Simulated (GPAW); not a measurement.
# S K ELNES/XANES of SiS2 (I-42d) from DFT

Aim: the near-edge shape at the S K edge of SiS2 (I-42d), and what the core hole does to it.

Calculated with GPAW 26.7.0; X-ray absorption from dipole matrix elements to empty bands, plane-wave PAW LDA.

## 1. Set-up

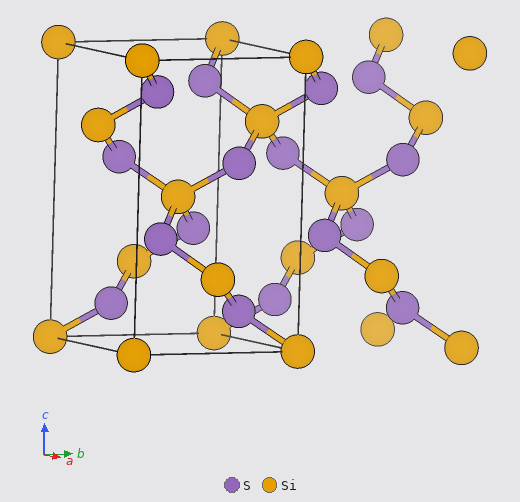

The cell as given, slightly off an axis (sulfur purple, silicon orange). 1×2×1 cells are drawn. This picture shows the conventional cell, with its axes. Bonds to atoms that aren't drawn are left out. Some periodic images of atoms are drawn too.

As a file:

```
S Si
1.0
    -2.71000    2.71000    4.35900
     2.71000   -2.71000    4.35900
     2.71000    2.71000   -4.35900
S Si
4 2
Cartesian
  4.0650 1.2314 -1.0897
  1.4786 1.3550 5.4487
  -1.3550 1.4786 3.2692
  1.2314 1.3550 1.0897
  0.0000 2.7100 2.1795
  0.0000 0.0000 0.0000
```

## 2. Ground state of the crystal

The ground state comes first: it tells whether the system has a gap, which decides how the excited electron is treated.

File scf.py:

```python
import numpy as np
from ase import Atoms
from ase.parallel import parprint, paropen
from gpaw import GPAW, PW, FermiDirac, Mixer, MixerDif, setup_paths
from gpaw.test import gen
setup_paths.insert(0, '.')
gen('S', name='nch1s', xcname='LDA', corehole=(1, 0, 0), write_xml=True)
from gpaw.mpi import world
world.barrier()

atoms = Atoms('S4Si2',
    cell=[[-2.71, 2.71, 4.359],
     [2.71, -2.71, 4.359],
     [2.71, 2.71, -4.359]],
    scaled_positions=[[0.1022, 0.625, 0.9772],
     [0.875, 0.8978, 0.5228],
     [0.6478, 0.125, 0.0228],
     [0.375, 0.3522, 0.4772],
     [0.75, 0.25, 0.5],
     [0, 0, 0]],
    pbc=True)
atoms.calc = calc = GPAW(legacy_gpaw=True, mode=PW(430), xc='LDA', setups={0: 'nch1s'},
    kpts={'size': (5, 5, 5), 'gamma': True}, occupations=FermiDirac(0.05),
    charge=0, mixer=Mixer(0.1, 5, 50), maxiter=150,
    convergence={'density': 0.0001}, txt='scf.txt')
energy = atoms.get_potential_energy() + calc.get_reference_energy()
ef = calc.get_fermi_level()
out = dict(energy=energy, fermi=ef, forces=atoms.get_forces().tolist())
parprint(f'all-electron energy {energy:.4f} eV, Fermi level {ef:.4f} eV')
ev = np.array([[calc.get_eigenvalues(k, s) for k in range(len(calc.get_ibz_k_points()))] for s in range(calc.get_number_of_spins())])
out['homo'], out['lumo'], out['counts'] = ev[ev < ef].max(), ev[ev > ef].min(), sorted(set((ev < ef).sum((0, 2)).tolist()))
out['filled'] = (ev[:, 0] < ef).sum(1).tolist()
import json
with paropen('out.json', 'w') as f:
    json.dump(out, f)
```

Command:

```bash
$ OMP_NUM_THREADS=1 mpirun -n 4 gpaw python scf.py
```

Numbers of over 12 decimals in the logs are rounded to 6 here.

Log:

```text
Input parameters:
  convergence: {density: 0.0001}
  kpts: {gamma: True,
         size: (5, 5, 5)}
  maxiter: 150
  mixer: {backend: pulay,
          beta: 0.1,
          method: separate,
          nmaxold: 5,
          weight: 50}
  mode: {ecut: 430.0,
         name: pw}
  occupations: {fixmagmom: False,
                name: fermi-dirac,
                width: 0.05}
  setups: {0: nch1s}

Initialize ...

[... PAW data sets ...]

Reference energy: -59015.762140  # eV

Spin-paired calculation

[... convergence settings ...]
Symmetries present (total): 1
  [... symmetry matrices ...]

125 k-points: 5 x 5 x 5 Monkhorst-Pack grid
63 k-points in the irreducible part of the Brillouin zone
       k-points in crystal coordinates                weights
   0:     0.00000000    0.00000000    0.00000000          1/125
   1:     0.00000000    0.00000000    0.20000000          2/125
   2:     0.00000000    0.00000000    0.40000000          2/125
   3:     0.00000000    0.20000000   -0.40000000          2/125
   4:     0.00000000    0.20000000   -0.20000000          2/125
   5:     0.00000000    0.20000000    0.00000000          2/125
   6:     0.00000000    0.20000000    0.20000000          2/125
   7:     0.00000000    0.20000000    0.40000000          2/125
   8:     0.00000000    0.40000000   -0.40000000          2/125
   9:     0.00000000    0.40000000   -0.20000000          2/125
          ...
  62:     0.40000000    0.40000000    0.40000000          2/125

Wave functions: Plane wave expansion
  Cutoff energy: 430.000 eV
  Number of coefficients (min, max): 2565, 2615
  Pulay-stress correction: 0.000000 eV/Ang^3 (de/decut=0.000000)
  Using FFTW library
  Wavefunction extrapolation:
    Improved wavefunction reuse through dual PAW basis

Occupation numbers: Fermi-Dirac:
  width: 0.0500  # eV

Eigensolver
   Davidson(niter=2)

Densities:
  Coarse grid: 28*28*28 grid
  Fine grid: 56*56*56 grid
  Total Charge: 0.000000

Density mixing:
  Method: separate
  Backend: pulay
  Linear mixing parameter: 0.1
  old densities: 5
  Width of damping distribution: 1.1
  Damping of long wavelength oscillations: 50

[... Hamiltonian set-up ...]
Number of atoms: 6
Number of atomic orbitals: 24
Number of bands in calculation: 24
Number of valence electrons: 32
Bands to converge: occupied

... initialized

Initializing position-dependent things.

Density initialized from atomic densities
Creating initial wave functions:
  24 bands from LCAO basis set

               S

        S
            Si

              S

          Si
                     S

Atomic positions and initial magnetic moments

Positions:
   0 S      4.065000    1.231424   -1.089750    ( 0.0000,  0.0000,  0.0000)
   1 S      1.478576    1.355000    5.448750    ( 0.0000,  0.0000,  0.0000)
   2 S     -1.355000    1.478576    3.269250    ( 0.0000,  0.0000,  0.0000)
   3 S      1.231424    1.355000    1.089750    ( 0.0000,  0.0000,  0.0000)
   4 Si     0.000000    2.710000    2.179500    ( 0.0000,  0.0000,  0.0000)
   5 Si     0.000000    0.000000    0.000000    ( 0.0000,  0.0000,  0.0000)

Unit cell:
           periodic     x           y           z      points  spacing
  1. axis:    yes   -2.710000    2.710000    4.359000    28     0.1644
  2. axis:    yes    2.710000   -2.710000    4.359000    28     0.1644
  3. axis:    yes    2.710000    2.710000   -4.359000    28     0.1369

  Lengths:   5.804230   5.804230   5.804230
  Angles:  124.333371 124.333371  82.645144

Effective grid spacing dv^(1/3) = 0.1800

iter:   1   -34.862941
iter:   2   -34.766259   -1.31  -0.95
iter:   3   -34.380399   -1.97  -1.01
iter:   4   -34.356965   -2.34  -1.30
iter:   5   -34.348944   -2.38  -1.57
iter:   6   -34.334499   -3.31  -1.98
iter:   7   -34.330341   -3.45  -2.20
iter:   8   -34.330412c  -4.48  -2.79
iter:   9   -34.330150c  -4.89  -2.83
iter:  10   -34.330121c  -5.95  -3.29
iter:  11   -34.330120c  -7.31  -3.98
iter:  12   -34.330120c  -7.65c -4.08c

Converged after 12 iterations.

Dipole moment: (0.048408, -0.048408, 0.000000) |e|*Ang

Energy contributions relative to reference atoms: (reference = -59015.762140)

Kinetic:        +39.009194
Potential:      -36.356030
External:        +0.000000
XC:             -37.043902
Entropy (-ST):   -0.000000
Local:           +0.060618
SIC:             +0.000000
--------------------------
Free energy:    -34.330120
Extrapolated:   -34.330120

Showing only first 2 kpts
 Kpt  Band  Eigenvalues  Occupancy
  0    14      2.71293    2.00000
  0    15      3.05021    2.00000
  0    16      5.95091    0.00000
  0    17      7.15826    0.00000

  1    14      2.60031    2.00000
  1    15      2.63878    2.00000
  1    16      6.43732    0.00000
  1    17      7.58704    0.00000

Fermi level: 4.25369

Gap: 2.851 eV
Transition (v -> c):
  (s=0, k=17, n=15, [0.20, -0.40, 0.40]) -> (s=0, k=0, n=16, [0.00, 0.00, 0.00])
Direct/indirect transitions are different
Direct gap: 2.901 eV
Transition at: (s=0, k=0, n=15, [0.00, 0.00, 0.00])

Forces in eV/Ang:
  0 S     0.00000    0.10315    0.00000
  1 S    -0.10315    0.00000   -0.00000
  2 S     0.00000   -0.10315   -0.00000
  3 S     0.10315    0.00000    0.00000
  4 Si   -0.00000   -0.00000   -0.00000
  5 Si   -0.00000   -0.00000   -0.00000
Scalar-relativistic atomic LDA calculation for S (Sulfur, Z=16)
Core hole in 1s state (1s occupation: 2.0)
450 radial gridpoints.
|------------------------------------------------|
|------------------------------------------------|
[... the atom generator's iteration count ...]

Energy contributions:
-------------------------
Kinetic:     +398.923399
XC:           -24.210329
Potential:   -772.509196
-------------------------
Total:       -397.796126

state      eigenvalue         ekin         rmax
-----------------------------------------------
1s^2.0 :   -88.078630   121.519046        0.063
2s^2.0 :    -7.745453    18.438857        0.389
2p^6.0 :    -5.751715    17.606302        0.325
3s^2.0 :    -0.634959     2.788351        1.406
3p^4.0 :    -0.261139     1.948270        1.598
-----------------------------------------------
(units: Bohr and Hartree)

Generating PAW setup
Kinetic energy of the core from tauc = 386.637961
Cutoffs:
rc(s)=1.840
rc(p)=1.850
rc(d)=1.700
rc(vbar)=1.720
rc(comp)=1.430
rc(nct)=1.850

Kinetic energy of the core states: 385.553617
Charge: 0.0
Core electrons: 10.0
Valence electrons: 6.0
Pseudo-core charge: 0.059824
Shape function alpha=4.890
Pseudo-electron charge 6.430847
state    eigenvalue         norm
--------------------------------
3s(2) :    -0.634959     1.191395
*s    :     0.365041
3p(4) :    -0.261139     0.997058
*p    :     0.738861
*d    :     0.000000
--------------------------------

Diagonalizing with gridspacing h=0.050

state   all-electron     PAW
-------------------------------
3s:      -0.634959    -0.635587
3p:      -0.261139    -0.261554
*d:                    0.043150
*f:                    0.074695
-------------------------------
all-electron energy -59050.0923 eV, Fermi level 4.2537 eV
```

The job ended after 23 s (4 MPI ranks of Arm Neoverse V1, shared host; peak memory 0.21 GiB; 91 s of CPU time).

The mesh shows a gap of 2.85 eV, so the hole is first treated in a charged cell, without the excited electron.

## 3. Spectrum without a core hole, S atom 1

This cheap baseline ignores the attraction of the hole: it shows the absorber's empty states as they are in the ground state. The data set with a hole of occupation 0 only carries the core orbital.

The absorber has 2 Si at 2.13 Å (bent, 109°, site symmetry 2).

File xas.py:

```python
import numpy as np
from ase import Atoms
from ase.parallel import parprint, paropen
from gpaw import GPAW, PW, FermiDirac, Mixer, MixerDif, setup_paths
from gpaw.test import gen
setup_paths.insert(0, '.')
gen('S', name='nch1s', xcname='LDA', corehole=(1, 0, 0), write_xml=True)
from gpaw.mpi import world
world.barrier()

atoms = Atoms('S4Si2',
    cell=[[-2.71, 2.71, 4.359],
     [2.71, -2.71, 4.359],
     [2.71, 2.71, -4.359]],
    scaled_positions=[[0.1022, 0.625, 0.9772],
     [0.875, 0.8978, 0.5228],
     [0.6478, 0.125, 0.0228],
     [0.375, 0.3522, 0.4772],
     [0.75, 0.25, 0.5],
     [0, 0, 0]],
    pbc=True)
atoms.calc = calc = GPAW(legacy_gpaw=True, mode=PW(430), xc='LDA', setups={0: 'nch1s'},
    kpts={'size': (5, 5, 5), 'gamma': True}, occupations=FermiDirac(0.02),
    charge=0, mixer=Mixer(0.1, 5, 50), maxiter=150,
    convergence={'density': 0.0001}, txt='scf.txt')
energy = atoms.get_potential_energy() + calc.get_reference_energy()
ef = calc.get_fermi_level()
out = dict(energy=energy, fermi=ef, forces=atoms.get_forces().tolist())
parprint(f'all-electron energy {energy:.4f} eV, Fermi level {ef:.4f} eV')
ev = np.array([[calc.get_eigenvalues(k, s) for k in range(len(calc.get_ibz_k_points()))] for s in range(calc.get_number_of_spins())])
out['homo'], out['lumo'], out['counts'] = ev[ev < ef].max(), ev[ev > ef].min(), sorted(set((ev < ef).sum((0, 2)).tolist()))
out['filled'] = (ev[:, 0] < ef).sum(1).tolist()

from ase.units import Ha
from gpaw.xas import dipole_matrix_elements
nb = int(calc.get_number_of_electrons() / 2) + 79
top, nb = nb, nb + 8 + nb // 12
nscf = calc.fixed_density(kpts={'size': (4, 4, 4), 'gamma': True}, nbands=nb,
    convergence={'bands': top, 'eigenstates': 1e-5}, maxiter=60, txt='nscf.txt')
cell = atoms.cell.array
ops = [cell.T @ U.T @ np.linalg.inv(cell.T) for U in nscf.wfs.kd.symmetry.op_scc]
filled = [16]  # bands filled in the ground state, by spin
E = np.arange(-25, 34, 0.1)
fwhm = np.interp(E, [4, 25], [0.9, 3.5])
Y, X, zero, highest = 0, 0, 1e9, 1e9
for spin in range(nscf.get_number_of_spins()):
    wfs = nscf.wfs
    A = dipole_matrix_elements(wfs.setups[0])
    eps = np.zeros((wfs.kd.nibzkpts, nb))
    d = np.zeros((3, A.shape[1], wfs.kd.nibzkpts, nb), complex)
    for kpt in wfs.kpt_u:
        if kpt.s == spin and 0 in kpt.P_ani:
            eps[kpt.k] = kpt.eps_n * Ha
            d[:, :, kpt.k] = (kpt.weight * wfs.nspins / 2) ** 0.5 * np.inner(A, kpt.P_ani[0])
    world.sum(eps)
    world.sum(d)
    T = np.einsum('amkn,bmkn->abkn', d, d.conj()).real
    T = sum(np.einsum('ai,ijkn,bj->abkn', R, T, R) for R in ops) / len(ops)
    empty = np.ones_like(eps, bool) & (np.arange(nb) >= filled[spin])
    zero, highest = min(zero, eps[empty].min()), min(highest, eps[:, top - 1].min())
    lines = [(eps, T, empty)] if spin == 0 else lines + [(eps, T, empty)]
for eps, T, empty in lines:
    f = np.einsum('aakn->akn', T).reshape(3, -1)
    x = eps.ravel() - zero
    w = np.interp(x, E, fwhm) / 2.35482
    g = np.exp(-0.5 * ((E[:, None] - x) / w) ** 2) / (w * (2 * np.pi) ** 0.5)
    Y = Y + (f * empty.ravel()) @ g.T
    X = X + (f * ~empty.ravel()) @ g.T
out.update(E=E.round(2).tolist(), xas=Y.tolist(), xes=X.tolist(), zero=zero, valid=highest - zero, nk=len(eps), nb=nb)
for i in range(0, len(E), 10):
    parprint(f'{E[i]:7.2f}', *(f'{v:10.3e}' for v in Y[:, i]))
import json
with paropen('out.json', 'w') as f:
    json.dump(out, f)
```

Command:

```bash
$ OMP_NUM_THREADS=1 mpirun -n 4 gpaw python xas.py
```

Log:

```text
Input parameters:
  convergence: {density: 0.0001}
  kpts: {gamma: True,
         size: (5, 5, 5)}
  maxiter: 150
  mixer: {backend: pulay,
          beta: 0.1,
          method: separate,
          nmaxold: 5,
          weight: 50}
  mode: {ecut: 430.0,
         name: pw}
  occupations: {fixmagmom: False,
                name: fermi-dirac,
                width: 0.02}
  setups: {0: nch1s}

Initialize ...

[...]
*p    :     0.738861
*d    :     0.000000
--------------------------------

Diagonalizing with gridspacing h=0.050

state   all-electron     PAW
-------------------------------
3s:      -0.634959    -0.635587
3p:      -0.261139    -0.261554
*d:                    0.043150
*f:                    0.074695
-------------------------------
all-electron energy -59050.0923 eV, Fermi level 4.2537 eV
[...]
32.00  2.316e-06  2.557e-06  2.527e-06
  33.00  2.280e-06  2.530e-06  2.705e-06
[key lines of the parts left out:]
Converged after 12 iterations.
Dipole moment: (0.048408, -0.048408, 0.000000) |e|*Ang
Free energy:    -34.330120
Fermi level: 4.25369
```

It took 78 s on 4 MPI ranks; peak memory 0.32 GiB; 5.2 min of CPU time.

The S K spectrum, S atom 1, no core hole (energy from the lowest empty level; intensity scaled to a mean of 1 over the first 20 eV; polarised curves are means over the symmetry-equivalent atoms):

```csv
E (eV),isotropic,ε ⊥ c,ε ∥ c
-2.0,0.00,0.00,0.00
-0.5,0.01,0.01,0.00
1.0,1.61,1.75,1.33
2.5,1.13,1.15,1.08
4.0,1.01,0.95,1.13
5.5,1.11,1.11,1.12
7.0,1.21,1.32,1.00
8.5,1.00,0.98,1.06
10.0,0.81,0.71,1.01
11.5,0.84,0.87,0.78
13.0,0.88,0.94,0.76
14.5,0.85,0.84,0.89
16.0,0.90,0.87,0.98
17.5,0.96,0.96,0.96
19.0,0.94,0.97,0.87
20.5,0.89,0.93,0.82
22.0,0.84,0.85,0.83
23.5,0.78,0.78,0.78
25.0,0.75,0.76,0.73
26.5,0.75,0.78,0.68
28.0,0.73,0.77,0.67
29.5,0.71,0.72,0.68
```

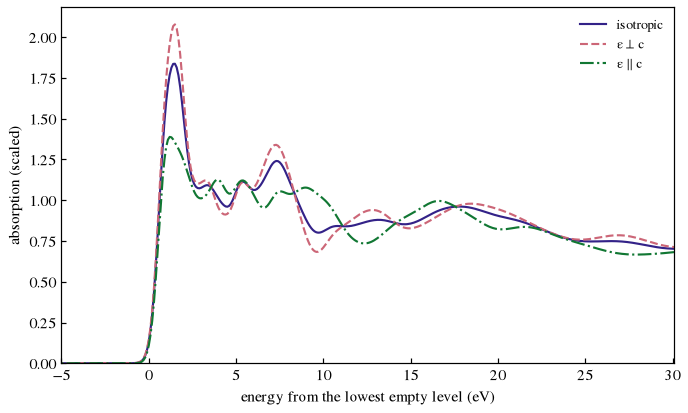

The S K edge, S atom 1, no core hole: main maxima at 1.5, 5.4 and 7.3 eV.

Main maxima below 24 eV (height): 1.5 eV (1.84), 5.4 eV (1.11), 7.3 eV (1.24) and 17.8 eV (0.96). A K edge sees empty p states on the absorber.

The same matrix elements for filled bands give the S K emission of S atom 1 (ground-state approximation; energy from the lowest empty level, largest value 1):

```csv
E (eV),emission
-24.0,0.00
-22.5,0.00
-21.0,0.00
-19.5,0.00
-18.0,0.00
-16.5,0.01
-15.0,0.01
-13.5,0.00
-12.0,0.00
-10.5,0.09
-9.0,0.11
-7.5,0.30
-6.0,0.41
-4.5,0.65
-3.0,0.83
-1.5,0.00
0.0,0.00
1.5,0.00
3.0,0.00
```

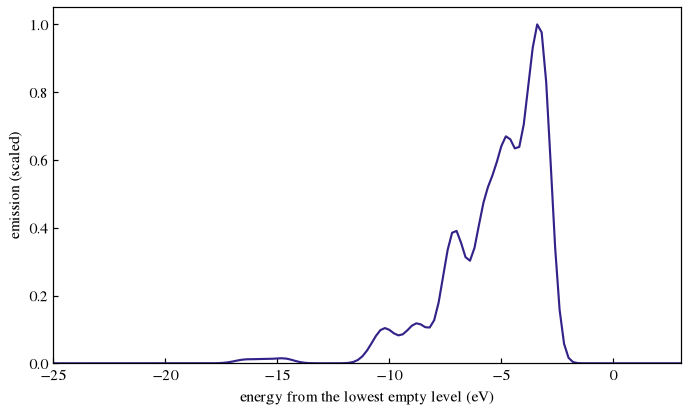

X-ray emission from the filled bands.

Emission maxima: -7.0 eV (0.39) and -3.4 eV (1.00).

## 4. Supercell without a hole, the energy reference

The photon energy needs a difference of total energies, so the cell and mesh of the coming hole run are first run without a hole.

scf.py: that of step 2 with these lines changed.

```diff
@@ -10,15 +10,33 @@
 
-atoms = Atoms('S4Si2',
-    cell=[[-2.71, 2.71, 4.359],
-     [2.71, -2.71, 4.359],
-     [2.71, 2.71, -4.359]],
-    scaled_positions=[[0.1022, 0.625, 0.9772],
-     [0.875, 0.8978, 0.5228],
-     [0.6478, 0.125, 0.0228],
-     [0.375, 0.3522, 0.4772],
-     [0.75, 0.25, 0.5],
-     [0, 0, 0]],
+atoms = Atoms('S16Si8',
+    cell=[[5.42, -5.42, 0],
+     [5.42, 5.42, 0],
+     [0, 0, 8.718]],
+    scaled_positions=[[0.2614, 0.4886, 0.875],
+     [0.7614, 0.4886, 0.375],
+     [0.7614, 0.9886, 0.875],
+     [0.2614, 0.9886, 0.375],
+     [0.0114, 0.2614, 0.625],
+     [0.5114, 0.2614, 0.125],
+     [0.5114, 0.7614, 0.625],
+     [0.0114, 0.7614, 0.125],
+     [0.7386, 0.0114, 0.375],
+     [0.2386, 0.0114, 0.875],
+     [0.2386, 0.5114, 0.375],
+     [0.7386, 0.5114, 0.875],
+     [0.9886, 0.2386, 0.125],
+     [0.4886, 0.2386, 0.625],
+     [0.4886, 0.7386, 0.125],
+     [0.9886, 0.7386, 0.625],
+     [0.75, 0.25, 0.25],
+     [0.25, 0.25, 0.75],
+     [0.25, 0.75, 0.25],
+     [0.75, 0.75, 0.75],
+     [0, 0, 0],
+     [0.5, 0, 0.5],
+     [0.5, 0.5, 0],
+     [0, 0.5, 0.5]],
     pbc=True)
 atoms.calc = calc = GPAW(legacy_gpaw=True, mode=PW(430), xc='LDA', setups={0: 'nch1s'},
-    kpts={'size': (5, 5, 5), 'gamma': True}, occupations=FermiDirac(0.05),
+    kpts={'size': (2, 2, 2), 'gamma': True}, occupations=FermiDirac(0.02),
     charge=0, mixer=Mixer(0.1, 5, 50), maxiter=150,
```

Command:

```bash
$ OMP_NUM_THREADS=1 mpirun -n 4 gpaw python scf.py
```

Log:

```text
Input parameters:
  convergence: {density: 0.0001}
  kpts: {gamma: True,
         size: (2, 2, 2)}
  maxiter: 150
  mixer: {backend: pulay,
          beta: 0.1,
          method: separate,
          nmaxold: 5,
          weight: 50}
  mode: {ecut: 430.0,
         name: pw}
  occupations: {fixmagmom: False,
                name: fermi-dirac,
                width: 0.02}
  setups: {0: nch1s}

Initialize ...

[...]
3s(2) :    -0.634959     1.191395
*s    :     0.365041
3p(4) :    -0.261139     0.997058
*p    :     0.738861
*d    :     0.000000
--------------------------------

Diagonalizing with gridspacing h=0.050

state   all-electron     PAW
-------------------------------
3s:      -0.634959    -0.635587
3p:      -0.261139    -0.261554
*d:                    0.043150
*f:                    0.074695
-------------------------------
all-electron energy -236200.3373 eV, Fermi level 4.2322 eV
[key lines of the parts left out:]
Converged after 14 iterations.
Dipole moment: (-0.000027, -0.000005, 0.000112) |e|*Ang
Free energy:   -137.288730
Fermi level: 4.23216
```

Wall time 58 s (4 MPI ranks); peak memory 0.41 GiB; 3.8 min of CPU time.

Reference energy: -236200.337 eV with the cores included.

(Part 1 of 3 ends here.)

[Banner, clock and machine lines of the logs are left out without a mark of their own.]

[Logs are printed without paths, hosts, clocks, repeated set-up lines and the standing remarks that a program may print on its own settings, such as how far it seeks lower states.]

[Hosts, paths, dates, database ids (printed as entryN), source tags and the programs' standing remarks are cut or masked in the printed files.]

[Lists of maxima count a maximum above −3 eV only where it reaches 4 % of the highest in the window and stands out from its surroundings by 2 % of it (1.5 % where it reaches 55 %); shoulders and weaker maxima are passed over, and of the rest the first, up to two pre-edge ones and the few strongest are named.]
